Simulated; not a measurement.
# Structure of BaIr₂P₂

BaIr₂P₂ (space group I4/mmm, No. 139); a = 3.913 Å and c = 12.415 Å. This is the relaxed structure, by LDA.

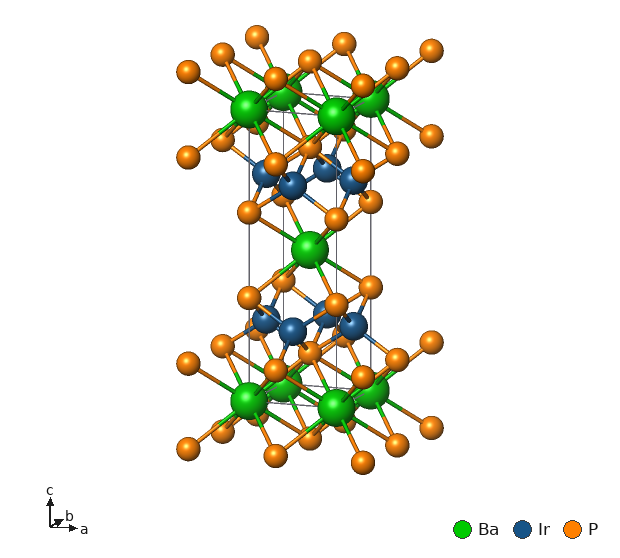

Thin lines mark the conventional cell. Atoms beyond the cell are drawn where they complete the neighbours of those inside.

**How many P atoms surround each Ba, and how are they arranged?** Eight P, at the corners of a cube, 3.31 Å away.

**How many P atoms surround each Ir, and how are they arranged?** Four P, at the corners of a tetrahedron, 2.34 Å away.

**And seen from P: to which atoms is it bound?** To four Ba and four Ir.

Measured cost: 3.3 s on 1 × NVIDIA GB200 with 16 threads of Arm Neoverse V2, shared host (cell relaxation, LDA, BaP2Ir2, 5 atoms, k-mesh 12×12×12, cutoff 420 eV).
